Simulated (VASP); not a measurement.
# H2CO with PBEsol: from relaxation to properties, part 4 of 9

Wanted: the relaxed cell of H2CO and its properties. The start is a computed cell from the Materials Project.

VASP 6.6.1; PBEsol; plane waves and PAW (H, C, O).

So far, gap on the k-mesh (eV): step 2 (relaxing cell and atoms (PBEsol)) 6.08.

**4. Single point with fields (PBEsol)**

The relaxed cell gets a fresh self-consistent run, on a basis set for its own volume, to fix the density and to check the remaining stress.

INCAR

```
SYSTEM = H2CO
PREC = Accurate
ENCUT = 520
EDIFF = 1E-06
NELM = 100
ISMEAR = 0
SIGMA = 0.05
LREAL = Auto
ALGO = Fast
GGA = PS
NBANDS = 60
LORBIT = 11
LWAVE = .FALSE.
LCHARG = .TRUE.
ISIF = 2
LELF = .TRUE.
LVHAR = .TRUE.
```

POSCAR

```
H2CO
1.0
    4.6672824672      2.6946567889      2.7024169027
   -4.6672824672      2.6946567889      2.7024169027
    0.0000000000     -5.3893135778      2.7024169027
H C O
12 6 6
Direct
    0.7381962262      0.4466305313      0.2368557559
    0.4466305313      0.2368557559      0.7381962262
    0.2368557559      0.7381962262      0.4466305313
    0.2381962262      0.7368557559      0.9466305313
    0.7368557559      0.9466305313      0.2381962262
    0.9466305313      0.2381962262      0.7368557559
    0.8114526817      0.6468711403      0.5275113833
    0.6468711403      0.5275113833      0.8114526817
    0.1468711403      0.3114526817      0.0275113833
    0.3114526817      0.0275113833      0.1468711403
    0.0275113833      0.1468711403      0.3114526817
    0.5275113833      0.8114526817      0.6468711403
    0.0091184385      0.1741950921      0.8904130547
    0.5091184385      0.3904130547      0.6741950921
    0.3904130547      0.6741950921      0.5091184385
    0.1741950921      0.8904130547      0.0091184385
    0.8904130547      0.0091184385      0.1741950921
    0.6741950921      0.5091184385      0.3904130547
    0.4822027244      0.6023781153      0.3151758562
    0.6023781153      0.3151758562      0.4822027244
    0.3151758562      0.4822027244      0.6023781153
    0.9822027244      0.8151758562      0.1023781153
    0.8151758562      0.1023781153      0.9822027244
    0.1023781153      0.9822027244      0.8151758562
```

KPOINTS

```
Automatic mesh
0
Gamma
4 4 4
0 0 0
```

PAW data sets: H, C and O (PBE family, release 64).

The run is started by

```
mpirun -np 8 vasp_std
```

The log of the run:

```text
[banner, memory and clock lines left out]
running    8 mpi-ranks, on    1 nodes
 distrk:  each k-point on    8 cores,    1 groups
 distr:  one band on    1 cores,    8 groups

 POSCAR found type information on POSCAR H C O
 POSCAR found :  3 types and      24 ions
 [... a notice as in an earlier step ...]

 [... a notice as in an earlier step ...]

 LDA part: xc-table for (Slater+PW92), standard interpolation
|                                                                             |
|           W    W    AA    RRRRR   N    N  II  N    N   GGGG   !!!           |
|           W    W   A  A   R    R  NN   N  II  NN   N  G    G  !!!           |
|           W    W  A    A  R    R  N N  N  II  N N  N  G       !!!           |
|           W WW W  AAAAAA  RRRRR   N  N N  II  N  N N  G  GGG   !            |
|           WW  WW  A    A  R   R   N   NN  II  N   NN  G    G                |
|           W    W  A    A  R    R  N    N  II  N    N   GGGG   !!!           |
|                                                                             |
|     The number of bands has been changed from the values supplied in        |
|     The orbitals not found in the WAVECAR file will be initialized with     |
|     random numbers, which is usually adequate. For correlated               |
|     calculations, however, you should redo the groundstate calculation.     |
|     I found NBANDS = 60. Now, NBANDS = 64.                                  |
|                                                                             |

 POSCAR, INCAR and KPOINTS ok, starting setup
 FFT: planning ... GRIDC
 FFT: planning ... GRID_SOFT
 FFT: planning ... GRID
 WAVECAR not read
 entering main loop
       N       E                     dE             d eps       ncg     rms          rms(c)
DAV:   1     0.329170265978E+03    0.32917E+03   -0.34620E+04  1664   0.102E+03
DAV:   2    -0.118035077781E+03   -0.44721E+03   -0.42781E+03  2152   0.243E+02
DAV:   3    -0.147519834214E+03   -0.29485E+02   -0.29229E+02  2064   0.615E+01
DAV:   4    -0.147865048975E+03   -0.34521E+00   -0.34471E+00  2184   0.745E+00
DAV:   5    -0.147868824331E+03   -0.37754E-02   -0.37750E-02  2040   0.745E-01    0.189E+01
RMM:   6    -0.141719461057E+03    0.61494E+01   -0.70327E+00  1700   0.869E+00    0.973E+00
RMM:   7    -0.140448284565E+03    0.12712E+01   -0.27259E+00  1833   0.539E+00    0.358E+00
RMM:   8    -0.140394413915E+03    0.53871E-01   -0.19162E-01  2115   0.169E+00    0.962E-01
RMM:   9    -0.140401228696E+03   -0.68148E-02   -0.29122E-02  1985   0.644E-01    0.237E-01
RMM:  10    -0.140403795561E+03   -0.25669E-02   -0.57911E-03  1903   0.297E-01    0.888E-02
RMM:  11    -0.140403748885E+03    0.46675E-04   -0.86364E-04  2098   0.110E-01    0.383E-02
RMM:  12    -0.140403853895E+03   -0.10501E-03   -0.36622E-04  2077   0.675E-02    0.282E-02
RMM:  13    -0.140403844117E+03    0.97780E-05   -0.61149E-05  2099   0.293E-02    0.768E-03
RMM:  14    -0.140403846389E+03   -0.22726E-05   -0.10276E-05  2173   0.126E-02    0.753E-03
RMM:  15    -0.140403845759E+03    0.63060E-06   -0.53351E-06  2017   0.752E-03
   1 F= -.14040385E+03 E0= -.14040385E+03  d E =-.454284E-18
```

Elapsed: 41 s, on 8 MPI ranks of Intel Xeon Platinum 8259CL at 2.50GHz (Skylake/Cascade Lake), shared host; peak memory 1.4 GiB; 5.3 min of CPU time.

Parts of OUTCAR (step 4):

```text
 Found     13 irreducible k-points:

   k-points           NKPTS =     13   k-points in BZ     NKDIM =     13   number of bands    NBANDS=     64

   NELECT =      72.0000    total number of electrons

 E-fermi :  -0.4730

 k-point     1 :       0.0000    0.0000    0.0000
  band No.  band energies     occupation
    ...
     32      -1.9468      2.00000
     33      -1.9468      2.00000
     34      -1.6164      2.00000
     35      -1.6164      2.00000
     36      -0.7726      2.00000
     37       5.5405      0.00000
     38       5.8948      0.00000
     39       5.8948      0.00000
     40       6.3030      0.00000
     41       6.3030      0.00000
    ...

 k-point     2 :       0.2500   -0.0000    0.0000
  band No.  band energies     occupation
    ...
     32      -1.9201      2.00000
     33      -1.9031      2.00000
     34      -1.6811      2.00000
     35      -1.6560      2.00000
     36      -1.0102      2.00000
     37       5.5294      0.00000
     38       5.8340      0.00000
     39       5.8526      0.00000
     40       5.9658      0.00000
     41       6.7015      0.00000
    ...

  Total        0.0004469      0.0004469      0.0018719      0.0000000      0.0000000      0.0000000
  in kB        0.0035109      0.0035109      0.0147066      0.0000000      0.0000000      0.0000000
  external PRESSURE =       0.0072428 kB  Pullay stress =       0.0000000 kB

 POSITION                                       TOTAL-FORCE (eV/Angst)
 -----------------------------------------------------------------------------------
      1.36082      1.91621      3.84198         0.004276     -0.002554      0.002311
      0.97908     -2.13661      3.84198        -0.004350     -0.002426      0.002311
     -2.33990      0.22040      3.84198         0.000074      0.004980      0.002311
     -2.32738     -2.47426      5.19319        -0.000074      0.004980      0.002311
     -0.97908      3.25270      5.19319         0.004350     -0.002426      0.002311
      3.30646     -0.77845      5.19319        -0.004276     -0.002554      0.002311
      0.76815      1.08676      5.36655         0.004001     -0.003415      0.001033
      0.55709     -1.20862      5.36655        -0.004958     -0.001757      0.001033
     -0.76815      1.08676      1.31293        -0.004001     -0.003415      0.001033
      1.32523      0.12186      1.31293        -0.000957      0.005173      0.001033
     -0.55709     -1.20862      1.31293         0.004958     -0.001757      0.001033
     -1.32523      0.12186      5.36655         0.000957      0.005173      0.001033
     -0.77046     -4.30475      2.90166        -0.006012      0.001819     -0.001368
      0.55403     -1.20952      4.25287        -0.001431     -0.006116     -0.001368
     -1.32449      0.12495      4.25287        -0.004582      0.004297     -0.001368
     -3.34279      2.81961      2.90166         0.004582      0.004297     -0.001368
      4.11325      1.48514      2.90166         0.001431     -0.006116     -0.001368
      0.77046      1.08457      4.25287         0.006012      0.001819     -0.001368
     -0.56089      1.22399      3.78273        -0.007757     -0.002094     -0.001976
      1.34045     -0.12625      3.78273         0.002065      0.007765     -0.001976
     -0.77956     -1.09774      3.78273         0.005692     -0.005671     -0.001976
      0.77956      4.29157      5.13393        -0.005692     -0.005671     -0.001976
      3.32683     -2.82091      5.13393        -0.002065      0.007765     -0.001976
     -4.10639     -1.47067      5.13393         0.007757     -0.002094     -0.001976
 -----------------------------------------------------------------------------------
    total drift:                               -0.000000      0.000001     -0.000282

  FREE ENERGIE OF THE ION-ELECTRON SYSTEM (eV)
  ---------------------------------------------------
  free  energy   TOTEN  =      -140.4038457589 eV

  energy  without entropy=     -140.4038457589  energy(sigma->0) =     -140.40384576

[... 11 parts as in an earlier step ...]

[... 3 further parts left out ...]
```

This step gave:

```yaml
scf_cycles: 15
bands: 64
fermi_energy: -0.473 eV
pressure: 7.24e-4 GPa
```

Valence electrons inside each PAW sphere by angular momentum. Sphere charges, by row:

| atom | s (e) | p (e) | d (e) | tot (e) |
| --- | --- | --- | --- | --- |
| H1 | 0.641 | 0.045 | 0 | 0.686 |
| H2 | 0.641 | 0.045 | 0 | 0.686 |
| H3 | 0.641 | 0.045 | 0 | 0.686 |
| H4 | 0.641 | 0.045 | 0 | 0.686 |
| H5 | 0.641 | 0.045 | 0 | 0.686 |
| H6 | 0.641 | 0.045 | 0 | 0.686 |
| H7 | 0.634 | 0.043 | 0 | 0.677 |
| H8 | 0.634 | 0.043 | 0 | 0.677 |
| H9 | 0.634 | 0.043 | 0 | 0.677 |
| H10 | 0.634 | 0.043 | 0 | 0.677 |
| H11 | 0.634 | 0.043 | 0 | 0.677 |
| H12 | 0.634 | 0.043 | 0 | 0.677 |
| C13 | 0.832 | 1.677 | 0 | 2.509 |
| C14 | 0.832 | 1.677 | 0 | 2.509 |
| C15 | 0.832 | 1.677 | 0 | 2.509 |
| C16 | 0.832 | 1.677 | 0 | 2.509 |
| C17 | 0.832 | 1.677 | 0 | 2.509 |
| C18 | 0.832 | 1.677 | 0 | 2.509 |
| O19 | 1.559 | 3.559 | 0 | 5.118 |
| O20 | 1.559 | 3.559 | 0 | 5.118 |
| O21 | 1.559 | 3.559 | 0 | 5.118 |
| O22 | 1.559 | 3.559 | 0 | 5.118 |
| O23 | 1.559 | 3.559 | 0 | 5.118 |
| O24 | 1.559 | 3.559 | 0 | 5.118 |

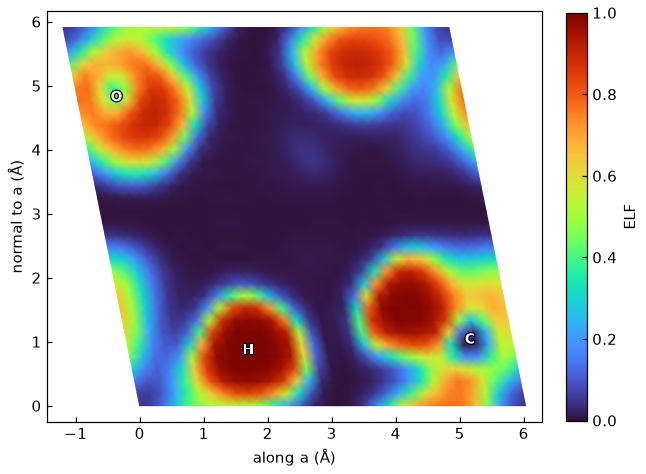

ELF in the ac plane at fractional y = 0.009, with atoms of H and C and O within 0.2 Å of it. It is the smooth field of the valence electrons, not physical close to the nuclei.

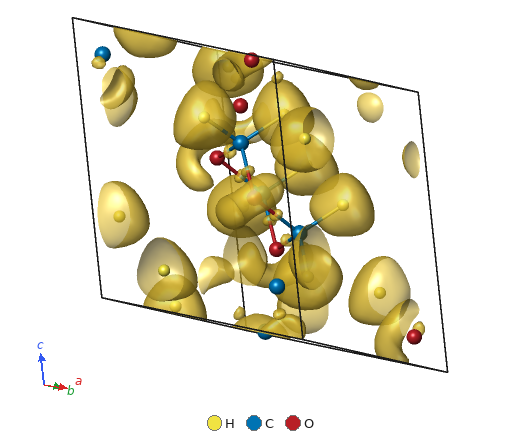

Surface of ELF = 0.85. Bonds to atoms that aren't drawn are left out.

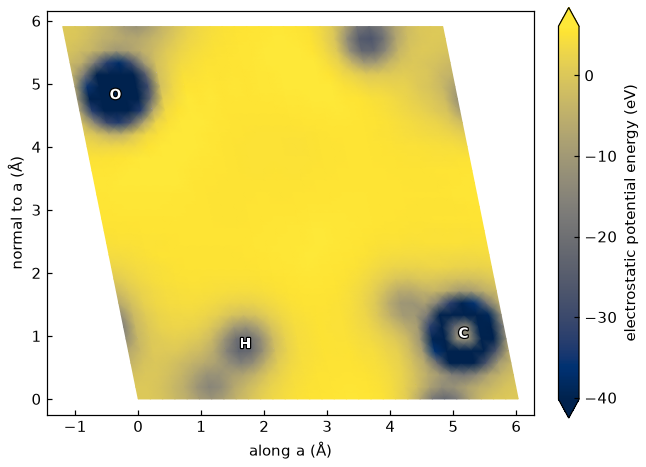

Electrostatic potential energy in the ac plane at fractional y = 0.009, with atoms of H and C and O within 0.2 Å of it. With pseudopotentials it is smooth inside the atoms' cores, unlike the true potential.

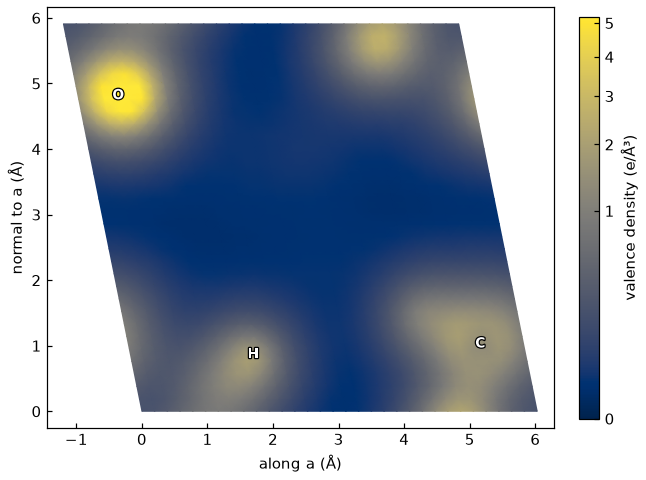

Valence density in the ac plane at fractional y = 0.009, with atoms of H and C and O within 0.2 Å of it. It is the smooth field of the valence electrons, not physical close to the nuclei. The colour scale is stretched toward low values.

In this run the pressure is 0.00 GPa, small enough to go on.

**5. Bands along the symmetry lines (PBEsol)**

Levels along the symmetry lines show where the bands peak and cross; KPOINTS_OPT computes them in the converged potential.

INCAR

```
SYSTEM = H2CO
PREC = Accurate
ENCUT = 520
EDIFF = 1E-06
NELM = 100
ISMEAR = 0
SIGMA = 0.05
LREAL = Auto
ALGO = Fast
GGA = PS
NBANDS = 88
LORBIT = 11
LWAVE = .FALSE.
LCHARG = .FALSE.
KPAR = 8
```

POSCAR is that of step 4.

KPOINTS is that of step 4.

KPOINTS_OPT

```
Line mode
12
Line-mode
Reciprocal
  0.00000000   0.00000000   0.00000000 GAMMA
  0.41714733  -0.58285267   0.41714733 P

  0.41714733  -0.58285267   0.41714733 P
  0.50000000  -0.50000000   0.50000000 Z

  0.50000000  -0.50000000   0.50000000 Z
  0.33429465   0.33429465   0.33429465 Q

  0.33429465   0.33429465   0.33429465 Q
  0.00000000   0.00000000   0.00000000 GAMMA

  0.00000000   0.00000000   0.00000000 GAMMA
  0.50000000  -0.50000000   0.00000000 F

  0.50000000  -0.50000000   0.00000000 F
  0.58285267  -0.41714733  -0.41714733 P1

  0.58285267  -0.41714733  -0.41714733 P1
  0.66570535  -0.33429465  -0.33429465 Q1

  0.66570535  -0.33429465  -0.33429465 Q1
  0.50000000   0.00000000   0.00000000 L

  0.50000000   0.00000000   0.00000000 L
  0.50000000  -0.50000000   0.50000000 Z
```

The run is started by

```
mpirun -np 8 vasp_std
```

The log of the run:

```text
[... set-up lines as in an earlier step ...]
 entering main loop
       N       E                     dE             d eps       ncg     rms          rms(c)
DAV:   1     0.279900660242E+03    0.27990E+03   -0.33137E+04  2288   0.742E+02
DAV:   2    -0.125191955503E+03   -0.40509E+03   -0.38529E+03  2792   0.199E+02
DAV:   3    -0.147673349663E+03   -0.22481E+02   -0.22186E+02  2752   0.423E+01
DAV:   4    -0.147867226323E+03   -0.19388E+00   -0.19378E+00  2648   0.439E+00
DAV:   5    -0.147868866569E+03   -0.16402E-02   -0.16402E-02  2640   0.380E-01    0.189E+01
RMM:   6    -0.141746725559E+03    0.61221E+01   -0.47996E+00  2299   0.566E+00    0.975E+00
RMM:   7    -0.140449625126E+03    0.12971E+01   -0.16974E+00  2426   0.347E+00    0.361E+00
RMM:   8    -0.140393572573E+03    0.56053E-01   -0.15834E-01  2745   0.118E+00    0.102E+00
RMM:   9    -0.140400957481E+03   -0.73849E-02   -0.15273E-02  2602   0.395E-01    0.231E-01
RMM:  10    -0.140403482438E+03   -0.25250E-02   -0.30168E-03  2612   0.176E-01    0.619E-02
RMM:  11    -0.140403787948E+03   -0.30551E-03   -0.44138E-04  2704   0.646E-02    0.396E-02
RMM:  12    -0.140403840347E+03   -0.52399E-04   -0.60966E-05  2815   0.278E-02    0.769E-03
RMM:  13    -0.140403846415E+03   -0.60678E-05   -0.13700E-05  2787   0.130E-02    0.724E-03
RMM:  14    -0.140403845891E+03    0.52381E-06   -0.24620E-06  2706   0.499E-03
   1 F= -.14040385E+03 E0= -.14040385E+03  d E =-.220145E-13
 Start KPOINTS_OPT (optional k-point list driver)
k-point batch [1-13\108]
       N       E                     dE             ncg
DAV:   1    -0.281001459780E+04   -0.16442E+05     2288
DAV:   2    -0.783787293246E+04   -0.50279E+04     2784
DAV:   3    -0.811733902227E+04   -0.27947E+03     2768
DAV:   4    -0.811968238967E+04   -0.23434E+01     2672
DAV:   5    -0.811970121941E+04   -0.18830E-01     2656
DAV:   6    -0.811970144436E+04   -0.22494E-03     2720
DAV:   7    -0.811970144782E+04   -0.34633E-05     2368
DAV:   8    -0.811970144790E+04   -0.85299E-07     2176
[...]
k-point batch [105-108\108]
       N       E                     dE             ncg
DAV:   1     0.118091030826E+05   -0.82900E+04      704
DAV:   2     0.102522007630E+05   -0.15569E+04      864
DAV:   3     0.101642186481E+05   -0.87982E+02      856
DAV:   4     0.101634981026E+05   -0.72055E+00      808
DAV:   5     0.101634924647E+05   -0.56379E-02      800
DAV:   6     0.101634923989E+05   -0.65735E-04      832
DAV:   7     0.101634923979E+05   -0.98214E-06      720
```

Wall time 4.6 min (8 MPI ranks); peak memory 4.5 GiB.

Parts of OUTCAR (step 5):

```text
   k-points           NKPTS =     13   k-points in BZ     NKDIM =     13   number of bands    NBANDS=     88

   NELECT =      72.0000    total number of electrons

 E-fermi :  -0.5215

 k-point     4 :       0.2500    0.2500    0.0000
  band No.  band energies     occupation
    ...
     32      -1.7990      2.00000
     33      -1.7818      2.00000
     34      -1.7069      2.00000
     35      -1.5573      2.00000
     36      -1.5115      2.00000
     37       5.5079      0.00000
     38       5.5465      0.00000
     39       5.8904      0.00000
     40       6.4123      0.00000
     41       6.6445      0.00000
    ...

  Total       -0.0026834     -0.0026834     -0.0008634      0.0000000      0.0000000      0.0000000
  in kB       -0.0210824     -0.0210824     -0.0067837      0.0000000      0.0000000      0.0000000
  external PRESSURE =      -0.0163162 kB  Pullay stress =       0.0000000 kB

 POSITION                                       TOTAL-FORCE (eV/Angst)
 -----------------------------------------------------------------------------------
      1.36082      1.91621      3.84198         0.004268     -0.002562      0.002284
      0.97908     -2.13661      3.84198        -0.004353     -0.002415      0.002284
     -2.33990      0.22040      3.84198         0.000085      0.004978      0.002284
     -2.32738     -2.47426      5.19319        -0.000085      0.004978      0.002284
     -0.97908      3.25270      5.19319         0.004353     -0.002415      0.002284
      3.30646     -0.77845      5.19319        -0.004268     -0.002562      0.002284
      0.76815      1.08676      5.36655         0.004011     -0.003400      0.000997
      0.55709     -1.20862      5.36655        -0.004950     -0.001773      0.000997
     -0.76815      1.08676      1.31293        -0.004011     -0.003400      0.000997
      1.32523      0.12186      1.31293        -0.000939      0.005173      0.000997
     -0.55709     -1.20862      1.31293         0.004950     -0.001773      0.000997
     -1.32523      0.12186      5.36655         0.000939      0.005173      0.000997
     -0.77046     -4.30475      2.90166        -0.006028      0.001917     -0.001311
      0.55403     -1.20952      4.25287        -0.001354     -0.006179     -0.001311
     -1.32449      0.12495      4.25287        -0.004674      0.004262     -0.001311
     -3.34279      2.81961      2.90166         0.004674      0.004262     -0.001311
      4.11325      1.48514      2.90166         0.001354     -0.006179     -0.001311
      0.77046      1.08457      4.25287         0.006028      0.001917     -0.001311
     -0.56089      1.22399      3.78273        -0.007767     -0.002087     -0.001970
      1.34045     -0.12625      3.78273         0.002076      0.007770     -0.001970
     -0.77956     -1.09774      3.78273         0.005691     -0.005683     -0.001970
      0.77956      4.29157      5.13393        -0.005691     -0.005683     -0.001970
      3.32683     -2.82091      5.13393        -0.002076      0.007770     -0.001970
     -4.10639     -1.47067      5.13393         0.007767     -0.002087     -0.001970
 -----------------------------------------------------------------------------------
    total drift:                               -0.000000      0.000001      0.000345

  FREE ENERGIE OF THE ION-ELECTRON SYSTEM (eV)
  ---------------------------------------------------
  free  energy   TOTEN  =      -140.4038458908 eV

  energy  without entropy=     -140.4038458908  energy(sigma->0) =     -140.40384589

[... 12 parts as in an earlier step ...]

[... 4 further parts left out ...]
```

This step gave:

```
SCF cycles                        : 14
bands                             : 88
Fermi energy                      : -0.5215 eV
pressure                          : -0.001632 GPa
least gap on mesh and path        : 6.079 eV
least direct gap on mesh and path : 6.103 eV
```

Electronic bands along the path, in eV, zero at the valence-band top; v1 is the highest filled band, c1 the lowest empty one:

| point | v4 | v3 | v2 | v1 | c1 | c2 | c3 | c4 |
| --- | --- | --- | --- | --- | --- | --- | --- | --- |
| Γ | -1.17 | -0.84 | -0.84 | 0.00 | 6.31 | 6.67 | 6.67 | 7.08 |
| P | -1.10 | -0.93 | -0.93 | -0.27 | 6.45 | 6.45 | 6.45 | 7.07 |
| Z | -1.03 | -1.03 | -0.81 | -0.81 | 6.80 | 6.80 | 6.90 | 6.90 |
| Q | -1.09 | -0.87 | -0.87 | -0.03 | 6.21 | 6.21 | 6.21 | 7.24 |
| Γ | -1.17 | -0.84 | -0.84 | 0.00 | 6.31 | 6.67 | 6.67 | 7.08 |
| F | -0.98 | -0.88 | -0.88 | -0.01 | 6.27 | 6.31 | 6.59 | 6.71 |
| P1 | -1.10 | -0.93 | -0.93 | -0.27 | 6.45 | 6.45 | 6.45 | 7.07 |
| Q1 | -1.09 | -0.87 | -0.87 | -0.03 | 6.21 | 6.21 | 6.21 | 7.24 |
| L | -1.00 | -1.00 | -0.76 | -0.76 | 6.45 | 6.45 | 6.57 | 6.57 |
| Z | -1.03 | -1.03 | -0.81 | -0.81 | 6.80 | 6.80 | 6.90 | 6.90 |

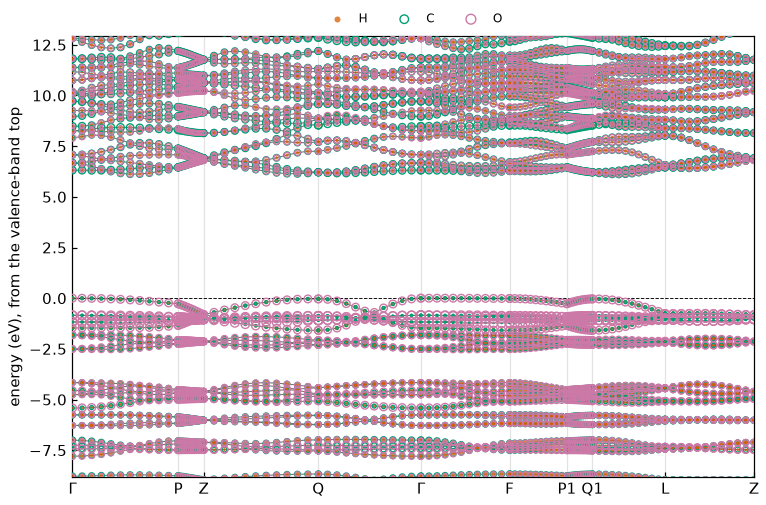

Electronic bands along the path; dots are coloured as in the legend, and their area grows with the weight.

The path finds the gap of the mesh within 0.02 eV, so the mesh comes close to both band edges.

[end of part 4 of 9]

[Lines on the potential files, build, host, timing and source positions are cut from VASP's logs without a mark.]

[Logs are printed without paths, hosts, clocks, repeated set-up lines and the standing remarks that a program may print on its own settings, such as how far it seeks lower states.]

[Hosts, paths, dates, database ids (printed as entryN), source tags and the programs' standing remarks are cut or masked in the printed files.]

[A measured line is paired with the nearest computed mode of its activity, which favours agreement.]

[In band tables of VASP the shares of atoms and orbitals are scaled to a sum of 1 inside the atoms' spheres.]
